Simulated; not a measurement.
# How well the gap of SnO2 (Pnnm) can be computed, part 2 of 3

The study climbs from cheap functionals to G0W0 on SnO2 (Pnnm) and then asks what each convergence step is worth.

Density functionals, hybrids, G0W0, plane waves, PAW. Known limits of the many-body steps: not at the basis limit; no spin-orbit coupling; coarse k mesh.

So far. Step 6 (HSE06): The gap stands +1.63 eV against PBE. Step 7 (PBE0): The gap stands +2.33 eV against PBE.

In doubt: masses and optical values from hybrid runs of this build are listed as unsure (step 12), which bears on the screening that GW takes from such a start.

**8. DDH-PBE0**

Here the share of exact exchange is set once to one over ε∞ of the semilocal ground state, the screening that GW applies at long range.

This step: DFT, dielectric-dependent PBE0 (fraction 1/eps_inf of PBE), plane waves, PAW.

The input, input.yaml:

```yaml
crystal:
  lattice:
    - [4.788004, 0.0, 0.0]
    - [0.0, 4.866582, 0.0]
    - [0.0, 0.0, 3.240898]
  atoms:
    - { symbol: Sn, position: [0.5, 0.5, 0.5] }
    - { symbol: Sn, position: [0.0, 0.0, 0.0] }
    - { symbol: O, position: [0.291855, 0.321042, 0.0] }
    - { symbol: O, position: [0.791855, 0.178958, 0.5] }
    - { symbol: O, position: [0.208145, 0.821042, 0.5] }
    - { symbol: O, position: [0.708145, 0.678958, 0.0] }
  host: atoms
kpoints:
  mp_grid: { grid: [4, 4, 4] }
  band_path:
    path:
      - [0.0, 0.0, 0.0]
      - [0.5, 0.0, 0.0]
      - [0.5, 0.5, 0.0]
      - [0.0, 0.5, 0.0]
      - [0.0, 0.0, 0.5]
      - [0.5, 0.0, 0.5]
      - [0.5, 0.5, 0.5]
      - [0.0, 0.5, 0.5]
      - [0.05, 0.0, 0.0]
    npoints: 1
hamiltonian:
  xc:
    exchange: pbe
    correlation: pbe
    exx: { coeff: inverse_dielectric }
scf:
  occupations: { method: fixed }
  n_extra_bands: 6
output:
  forces: true
  stress: true
  eigenvalues: true
```

Launch:

```sh
$ dft run input.yaml --threads 3 --pin off --max-ram 64512MiB --backend cuda --events-out ev --progress --plain --runs-dir out --devices 1 --max-vram 24GiB  # rebuilt from the run's record
```

Numbers of over 12 decimals in the logs are rounded to 6 here.

The log of the run:

```text
[...]
the fraction of exact exchange is that of a crystal of Sn2O4
GPUs: using 1 of 1 available (devices: 1).
[...]
a weight of exact exchange comes from the crystal, and the text's number only plans the run
Solving k-mesh 4×4×4 for the fraction of exact exchange
[...]
--- Band table (eV; the first three rows and the last of 27) ---
  k-point 0: bands = [... 22 lower, 6.2909, 6.6774, 6.6935, 7.2609, 9.9368, 15.2456, 15.4328, 15.6043, ... 2 higher]
  k-point 1: bands = [... 22 lower, 4.9236, 6.5362, 6.6266, 6.8195, 12.6344, 16.0433, 17.5844, 17.7138, ... 2 higher]
  k-point 2: bands = [... 22 lower, 5.7058, 5.7058, 6.1212, 6.1212, 15.2136, 15.2136, 18.9658, 18.9658, ... 2 higher]
  k-point 26: bands = [... 22 lower, 6.4060, 6.4060, 6.5153, 6.5153, 13.8459, 13.8459, 18.1290, 18.1290, ... 2 higher]
[key lines of the parts left out:]
Free energy (F): -14323.070037 eV
Fermi energy:    7.260922 eV
P = ⅓ Tr σ = -8.1334 GPa (-81.334 kbar)
```

The job ended after 64 s (1 × NVIDIA H100 80GB HBM3 (shared by 3 runs) with 3 threads of AMD EPYC 7R13 (Zen 3), shared host; peak memory 2.4 GiB; 1.7 min of CPU time).

This step gave:

| Item | Value |
| --- | --- |
| gap | 2.676 eV |
| valence top at | Γ |
| conduction bottom at | Γ |
| least direct gap | 2.676 eV |
| exact-exchange fraction | 0.2036 |

The gap stands +1.87 eV against PBE; the share of exchange is 0.204, one over an ε∞ of 4.9.

**9. Dielectric tensor**

The response to a uniform field gives ε∞, a yardstick for the screening that GW builds on its mesh.

This step: dielectric response by perturbation theory, PBE, plane waves, PAW.

The input, input.yaml:

```yaml
crystal:
  lattice:
    - [4.788004, 0.0, 0.0]
    - [0.0, 4.866582, 0.0]
    - [0.0, 0.0, 3.240898]
  atoms:
    - { symbol: Sn, position: [0.5, 0.5, 0.5] }
    - { symbol: Sn, position: [0.0, 0.0, 0.0] }
    - { symbol: O, position: [0.291855, 0.321042, 0.0] }
    - { symbol: O, position: [0.791855, 0.178958, 0.5] }
    - { symbol: O, position: [0.208145, 0.821042, 0.5] }
    - { symbol: O, position: [0.708145, 0.678958, 0.0] }
kpoints:
  mp_grid: { grid: [4, 4, 6] }
hamiltonian:
  xc: pbe
scf:
  occupations: { method: fixed }
dielectric: {}
```

The log of the run:

```text
GPUs: using 1 of 1 available (devices: 1).
[...]
GPU FFT provider: cuFFT
GPU libraries: cuBLAS 13.8.2, cuFFT 12.4.0, cuSOLVER 12.3.4
Crystal: 6 atoms, lattice volume = 75.517 Å³
Basis set: ecut = 420 eV, 1479 PW (Γ), exchange–correlation on 72×72×48 points (8 copies of the dense FFT grid, shifted against one another)
Bands: 32, of which v1, the nominal top of the filled ones, is band 26 counted from 1 (25 counted from 0)
Symmetry: 8 space group operations
k-points: 52 of 96 (irreducible under 1 space group operation, time reversal used)
[...]
GPU buffer pool allocated for 31104 grid points (all kernels)
[...]
SCF iter   1: F=—  HF=-14317.952265 eV  |F-HF|=—  |Δ(HF+E_count)|=         —  Δρ=1.35e-3  dr2=6.52e-4  ethr=1.77e-3  ⟨swp⟩=4.0  Hψ=6477  notcnv=0  defer=208
[...]
SCF iter   8: F=-14317.954499 eV  HF=-14317.954499 eV  |F-HF|=7.28e-12  |Δ(HF+E_count)|=  6.18e-11  Δρ=9.74e-8  dr2=7.09e-12  ethr=1.00e-12  ⟨swp⟩=9.3  Hψ=6678  notcnv=0
SCF 1 converged in 8 iterations: F = -14317.954499 eV  dr2 = 7.09e-12
[...]
the response reads at least the filled bands of the reference SCF and the lowest empty band at each k-point, and that SCF's band table does not vouch for those bands. The notice of the band table in this run's record says why
[...]
SCF converged after 8 iterations
Free energy (F): -14317.954499 eV
[...]
Internal energy: -14317.954499 eV  (E = F + TS)
E sigma→0 (E₀):  -14317.954499 eV
Fermi energy:    8.633884 eV
[...]
--- Band table (eV; the first three rows and the last of 52) ---
  k-point 0: bands = [... 22 lower, 7.5091, 8.0190, 8.0254, 8.6339, 9.4399, 14.3872, 14.7332, 14.8896, ... 2 higher]
  k-point 1: bands = [... 22 lower, 6.6858, 8.0094, 8.0474, 8.4886, 10.9315, 14.8211, 15.7694, 15.9147, ... 2 higher]
  k-point 2: bands = [... 22 lower, 6.5055, 7.7668, 7.8667, 7.9448, 12.9119, 15.0292, 17.2466, 17.7253, ... 2 higher]
  k-point 51: bands = [... 22 lower, 7.8083, 7.8083, 7.9780, 7.9780, 13.0739, 13.0739, 17.3417, 17.3417, ... 2 higher]
--- Dielectric response (ions clamped): 3 representative field directions + reference, inside a basis on a mesh of 640 k-points (Σ response iterations 18) ---
  ε∞ (high-frequency dielectric tensor):
        4.811599     0.000000     0.000000
        0.000000     4.818479     0.000000
        0.000000     0.000000     5.104475
  Born effective charges Z* (e; rows j = field, columns β = displacement):
    site 0:
         4.10578   -0.71930    0.00000
        -0.35525    4.22113    0.00000
         0.00000    0.00000    4.57441
    site 1:
         4.10578    0.71930    0.00000
         0.35525    4.22113    0.00000
[...]
site 2:
[...]
site 3:
[...]
site 4:
[...]
0.00000    0.00000   -2.28721
    site 5:
        -2.05289   -0.76131    0.00000
        -0.80875   -2.11057    0.00000
         0.00000    0.00000   -2.28721
  Z* charge neutrality: 7.767e-3 e pre-enforcement
  solved inside a basis spanned on kpoints, on 8×8×10 k-points transformed towards the longest dipole: ε∞ is read to err by 1.6e-2, Z* by 2.2e-2 e (field_mesh: kpoints solves on kpoints); Z* is corrected for what the basis lacks
```

Elapsed: 23 s, on 1 × NVIDIA H100 80GB HBM3 (shared by 3 runs) with 3 threads; peak memory 2.1 GiB.

Numbers from this step:

- stated error of ε∞: 0.016

One over ε∞ averages 0.20, somewhat under the quarter of exact exchange in PBE0.

High-frequency dielectric tensor:

```
4.81 0.00 0.00
0.00 4.82 0.00
0.00 0.00 5.10
```

**10. G0W0, 4×4×4 mesh, 171 empty bands, screening to 100 eV**

Now the one-shot GW correction: screening in the RPA, then the self-energy of the levels asked for.

This step: G0W0 on PBE, plane waves, PAW.

Changes to input.yaml since step 9:

```diff
@@ -13,3 +13,3 @@
 kpoints:
-  mp_grid: { grid: [4, 4, 6] }
+  mp_grid: { grid: [4, 4, 4] }
 hamiltonian:
@@ -18,2 +18,7 @@
   occupations: { method: fixed }
-dielectric: {}
+gw:
+  n_empty_bands: 171
+  ecut_chi: 100.0
+  qp_bands: [v2, c2]
+  qp_kpoints: band_edges
+  screening: { model: contour_deformation }
```

The log of the run:

```text
GPUs: using 1 of 1 available (devices: 1).
[...]
GPU FFT provider: cuFFT
GPU libraries: cuBLAS 13.8.2, cuFFT 12.4.0, cuSOLVER 12.3.4
Crystal: 6 atoms, lattice volume = 75.517 Å³
Basis set: ecut = 420 eV, 1479 PW (Γ)
Bands: 32, of which v1, the nominal top of the filled ones, is band 26 counted from 1 (25 counted from 0)
Symmetry: 8 space group operations
[...]
k-points: 27 of 64
[...]
8    28     14.4909   -14.8703    -4.5091   -20.6880  0.7840    15.9045    15.7995  root ?
[...]
26    25      7.9792   -26.5194     5.6550   -20.2359  0.7189     7.3327     7.3507  root
    26    26      7.9792   -26.5194     5.6550   -20.2359  0.7189     7.3327     7.3507  root
    26    27     13.0751   -13.4591    -4.0798   -18.6009  0.7899    14.1760    14.1371  root
    26    28     13.0751   -13.4591    -4.0798   -18.6009  0.7899    14.1760    14.1371  root
[key lines of the parts left out:]
SCF converged after 6 iterations
Free energy (F): -14317.945827 eV
Fermi energy:    8.635400 eV
```

Run time: 11 s. Hardware: 1 × NVIDIA H100 80GB HBM3 (shared by 3 runs) with 3 threads; peak memory 1.3 GiB.

Numbers from this step:

```yaml
bands_summed: 197
rpa_eps_infinity_on_this_mesh_eigenvalues: 5.226, 5.457, 5.492
plane_waves_in_the_screening_matrix: 177
g0w0_gap_on_the_mesh: 1.938 eV
k_of_the_valence_top: 0, 0, 0
k_of_the_conduction_bottom: 0, 0, 0
starting_gap_on_the_mesh: 0.8051 eV
least_direct_g0w0_gap_on_the_computed_points: 1.938 eV
```

The gap on the mesh goes from 0.81 eV to 1.94 eV, a correction of +1.13 eV. Between the two edge states, bare exchange in place of the xc potential would open the gap by 8.92 eV, and correlation takes back 7.79 eV.

**11. G0W0, 4×4×4 mesh, 485 empty bands, screening to 200 eV**

Bands and screening cutoff are moved together, since each hides the error of the other.

Changes to input.yaml since step 10:

```diff
@@ -19,4 +19,4 @@
 gw:
-  n_empty_bands: 171
-  ecut_chi: 100.0
+  n_empty_bands: 485
+  ecut_chi: 200.0
   qp_bands: [v2, c2]
```

The log of the run:

```text
GPUs: using 1 of 1 available (devices: 1).
[...]
GPU FFT provider: cuFFT
GPU libraries: cuBLAS 13.8.2, cuFFT 12.4.0, cuSOLVER 12.3.4
Crystal: 6 atoms, lattice volume = 75.517 Å³
Basis set: ecut = 420 eV, 1479 PW (Γ)
Bands: 32, of which v1, the nominal top of the filled ones, is band 26 counted from 1 (25 counted from 0)
Symmetry: 8 space group operations
[...]
k-points: 27 of 64
[...]
GPU buffer pool allocated for 31104 grid points (all kernels)
[...]
SCF iter   1: F=—  HF=-14317.943911 eV  |F-HF|=—  |Δ(HF+E_count)|=         —  Δρ=1.30e-3  dr2=5.39e-4  ethr=1.77e-3  ⟨swp⟩=4.0  Hψ=3374  notcnv=0  defer=108
[...]
SCF iter   6: F=-14317.945827 eV  HF=-14317.945827 eV  |F-HF|=1.43e-9  |Δ(HF+E_count)|=   9.95e-8  Δρ=2.03e-6  dr2=2.66e-9  ethr=1.17e-10  ⟨swp⟩=7.1  Hψ=3890  notcnv=0
SCF 1 converged in 6 iterations: F = -14317.945827 eV  dr2 = 2.66e-9
[...]
G₀W₀ screening: q 1/27
[... further progress lines ...]
SCF converged after 6 iterations
Free energy (F): -14317.945827 eV
[...]
Internal energy: -14317.945827 eV  (E = F + TS)
E sigma→0 (E₀):  -14317.945827 eV
Fermi energy:    8.635400 eV
[...]
--- Band table (eV; the first three rows and the last of 27) ---
  k-point 0: bands = [... 22 lower, 7.5120, 8.0203, 8.0267, 8.6354, 9.4405, 14.3882, 14.7342, 14.8904, ... 2 higher]
  k-point 1: bands = [... 22 lower, 6.2264, 7.9153, 7.9868, 8.2553, 11.9786, 15.0521, 16.7399, 16.8529, ... 2 higher]
  k-point 2: bands = [... 22 lower, 7.2096, 7.2096, 7.6004, 7.6004, 14.2857, 14.2857, 18.0738, 18.0738, ... 2 higher]
  k-point 26: bands = [... 22 lower, 7.8099, 7.8099, 7.9792, 7.9792, 13.0751, 13.0751, 17.3423, 17.3423, ... 2 higher]
[...]
0    25      8.0267   -26.2371     4.7704   -20.6703  0.7218     7.1917     7.2302  root
     0    26      8.6354   -26.4294     4.7515   -20.8497  0.7278     7.7763     7.8072  root
     0    27      9.4405   -15.1814    -2.9863   -18.5237  0.7955     9.7987     9.7964  root
     0    28     14.3882   -12.4348    -4.9173   -18.0933  0.7678    15.1437    15.1293  root
     1    25      7.9868   -26.4386     4.9021   -20.6979  0.7202     7.1104     7.1480  root
     1    26      8.2553   -26.4254     5.2337   -20.2714  0.7177     7.3042     7.3350  root
     1    27     11.9786   -15.9156    -3.6558   -20.2625  0.7773    12.6843    12.6697  root
     1    28     15.0521   -14.1111    -5.1826   -20.2457  0.7505    16.0292    16.0041  root
     2    25      7.6004   -26.1498     5.3513   -19.8414  0.7093     6.6032     6.6434  root
     2    26      7.6004   -26.1498     5.3513   -19.8414  0.7093     6.6032     6.6434  root
     2    27     14.2857   -14.8326    -4.8375   -20.6067  0.7609    15.2537    15.2223  root ?
     2    28     14.2857   -14.8326    -4.8375   -20.6067  0.7609    15.2537    15.2223  root ?
     3    25      8.0496   -26.3317     4.8121   -20.7141  0.7215     7.2034     7.2441  root ?
     3    26      8.3346   -26.3628     5.0825   -20.3902  0.7205     7.4101     7.4446  root ?
     3    27     10.7839   -16.0028    -3.0585   -19.5477  0.7832    11.2754    11.2702  root
     3    28     13.9424   -13.3357    -4.6388   -18.7204  0.7689    14.7054    14.6882  root
     4    25      7.9303   -26.3551     4.9342   -20.5595  0.7190     7.0372     7.0690  root
     4    26      8.2222   -26.5432     5.0697   -20.5839  0.7202     7.3040     7.3326  root
     4    27     12.4440   -15.4516    -3.9374   -20.1176  0.7753    13.1911    13.1727  root
     4    28     14.7662   -14.5439    -5.0500   -20.5354  0.7508    15.7318    15.7077  root
     6    25      8.0873   -26.3710     4.9101   -20.6176  0.7205     7.2054     7.2439  root
     6    26      8.0873   -26.3710     4.9101   -20.6176  0.7205     7.2054     7.2439  root
     6    27     12.6606   -15.0584    -3.9851   -19.7413  0.7734    13.3734    13.3584  root
     6    28     12.6606   -15.0584    -3.9851   -19.7413  0.7734    13.3734    13.3584  root
     8    25      8.0366   -26.8143     4.4000   -21.6324  0.7311     7.2236     7.2547  root
     8    26      8.0366   -26.8143     4.4000   -21.6324  0.7311     7.2236     7.2547  root
     8    27     14.4909   -14.8703    -4.8852   -20.6880  0.7842    15.4862    15.4233  root
     8    28     14.4909   -14.8703    -4.8852   -20.6880  0.7842    15.4862    15.4233  root
[...]
16    27     13.4672   -14.6851    -4.4814   -19.9796  0.7694    14.3035    14.2802  root ?
    16    28     13.4672   -14.6851    -4.4814   -19.9796  0.7694    14.3035    14.2802  root ?
[...]
18    27     12.5033   -14.9157    -3.9720   -19.5673  0.7751    13.1969    13.1829  root
    18    28     12.5033   -14.9157    -3.9720   -19.5673  0.7751    13.1969    13.1829  root
    22    25      8.0864   -26.4927     5.1464   -20.4498  0.7179     7.1552     7.1899  root
    22    26      8.0864   -26.4927     5.1464   -20.4498  0.7179     7.1552     7.1899  root
    22    27     13.4482   -14.6920    -4.4735   -19.9763  0.7727    14.2859    14.2590  root ?
    22    28     13.4482   -14.6920    -4.4735   -19.9763  0.7727    14.2859    14.2590  root ?
    26    25      7.9792   -26.5194     5.3561   -20.2359  0.7148     7.0104     7.0519  root
    26    26      7.9792   -26.5194     5.3561   -20.2359  0.7148     7.0104     7.0519  root
    26    27     13.0751   -13.4591    -4.4057   -18.6009  0.7868    13.8307    13.8113  root
    26    28     13.0751   -13.4591    -4.4057   -18.6009  0.7868    13.8307    13.8113  root
```

The job ended after 40 s (1 × NVIDIA H100 80GB HBM3 (shared by 3 runs) with 3 threads; peak memory 2.6 GiB; 64 s of CPU time).

This step gave:

```yaml
bands_summed: 511
rpa_eps_infinity_on_this_mesh_eigenvalues: 5.179, 5.409, 5.441
plane_waves_in_the_screening_matrix: 495
q_points_in_the_mesh: 64
g0w0_gap_on_the_mesh: 1.989 eV
k_of_the_valence_top: 0, 0, 0
k_of_the_conduction_bottom: 0, 0, 0
starting_gap_on_the_mesh: 0.8051 eV
z_at_the_valence_top: 0.7278
z_at_the_conduction_bottom: 0.7955
least_direct_g0w0_gap_on_the_computed_points: 1.989 eV
```

Against the run with 4×4×4 mesh, 171 empty bands, screening to 100 eV, the gap moves by +0.05 eV.

Limits: finite bands, cutoff and mesh; no spin-orbit coupling; coarse k mesh. v1 is the top filled band, c1 the lowest empty one. The levels before and after the correction (eV, zero at the valence-band top of each column):

|  | conduction bottom | valence top |
| --- | --- | --- |
| Kohn-Sham | 0.81 | 0.00 |
| G0W0 | 1.99 | 0.00 |

|  | level | occupation | energy (eV) |
| --- | --- | --- | --- |
| Kohn-Sham | Γ v2 | 2 | -0.609 |
| Kohn-Sham | Γ v1 | 2 | 0.000 |
| Kohn-Sham | Γ c1 | 0 | 0.805 |
| Kohn-Sham | Γ c2 | 0 | 5.753 |
| G0W0 | Γ v2 | 2 | -0.577 |
| G0W0 | Γ v1 | 2 | 0.000 |
| G0W0 | Γ c1 | 0 | 1.989 |
| G0W0 | Γ c2 | 0 | 7.322 |

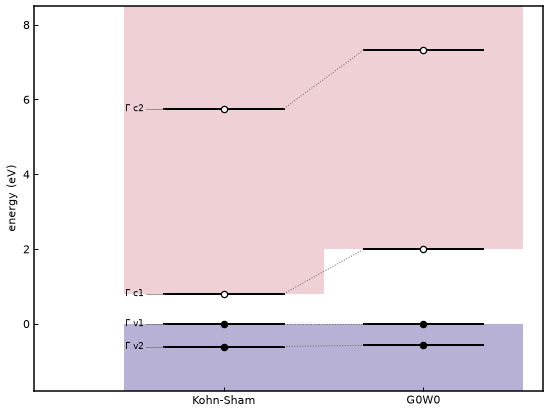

Levels before and after the correction. Shaded: valence and conduction bands. Filled marks are occupied levels, open marks empty ones.

The parts of the quasiparticle energy at the two band edges (eV; QP = start + Σx + Σc − Vxc):

| run | edge | start | Σx | Σc | Vxc | Z | QP |
| --- | --- | --- | --- | --- | --- | --- | --- |
| 197 bands | valence top | 8.64 | -26.43 | 5.07 | -20.85 | 0.73 | 8.13 |
| 197 bands | conduction bottom | 9.44 | -15.18 | -2.72 | -18.52 | 0.80 | 10.07 |
| 511 bands | valence top | 8.64 | -26.43 | 4.75 | -20.85 | 0.73 | 7.81 |
| 511 bands | conduction bottom | 9.44 | -15.18 | -2.99 | -18.52 | 0.80 | 9.80 |

**12. G0W0@HSE06, 4×4×4 mesh, 485 empty bands, screening to 200 eV**

The same correction from a different start measures what one shot leaves open.

This step: G0W0 on HSE06, plane waves, PAW.

Changes to input.yaml since step 11:

```diff
@@ -15,3 +15,3 @@
 hamiltonian:
-  xc: pbe
+  xc: hse06
 scf:
```

The log of the run:

```text
GPUs: using 1 of 1 available (devices: 1).
[...]
GPU FFT provider: cuFFT
GPU libraries: cuBLAS 13.8.2, cuFFT 12.4.0, cuSOLVER 12.3.4
Crystal: 6 atoms, lattice volume = 75.517 Å³
Basis set: ecut = 420 eV, 1479 PW (Γ)
Bands: 32, of which v1, the nominal top of the filled ones, is band 26 counted from 1 (25 counted from 0)
Symmetry: 8 space group operations
[...]
k-points: 27 of 64
[...]
1    27     12.4377   -15.0290    -3.6754   -19.2881  0.8244    13.0238    13.0214  root
     1    28     15.8869   -13.4507    -4.7904   -18.8629  0.8070    16.5134    16.5088  root
[...]
26    25      6.5840   -26.5391     4.6394   -21.6671  0.7712     6.3507     6.3514  root
    26    26      6.5840   -26.5391     4.6394   -21.6671  0.7712     6.3507     6.3514  root
    26    27     13.6633   -12.7467    -4.2291   -17.5064  0.8329    14.1960    14.1939  root
    26    28     13.6633   -12.7467    -4.2291   -17.5064  0.8329    14.1960    14.1939  root
[key lines of the parts left out:]
Free energy (F): -14325.403783 eV
Fermi energy:    7.337955 eV
```

Wall time 87 s (1 × NVIDIA H100 80GB HBM3 (shared by 3 runs) with 3 threads); peak memory 3 GiB; 1.9 min of CPU time.

Numbers from this step:

- bands summed: 511
- RPA ε∞ on this mesh (eigenvalues): 3.537, 3.566, 3.928
- plane waves in the screening matrix: 495
- G0W0 gap on the mesh: 2.993 eV
- k of the valence top: 0, 0, 0
- k of the conduction bottom: 0, 0, 0
- starting gap on the mesh: 2.427 eV
- least direct G0W0 gap on the computed points: 2.993 eV

Against the run with 4×4×4 mesh, 485 empty bands, screening to 200 eV on PBE, the gap moves by +1.00 eV, while the start moved by +1.62 eV.

(Part 2 of 3 ends here.)

[Paths, hosts, dates, memory and timing lines, banners, echoed tables and standing remarks are left out of the program output.]

[Logs are printed without paths, hosts, clocks, repeated set-up lines and the standing remarks that a program may print on its own settings, such as how far it seeks lower states.]

[Runs of the session that timed out or met a known fault of the program may be left out.]

[Cells called generated may have been cut or substituted from an entry of the Crystallography Open Database or the Materials Project.]

[Hosts, paths, dates, database ids (printed as entryN), source tags and the programs' standing remarks are cut or masked in the printed files.]
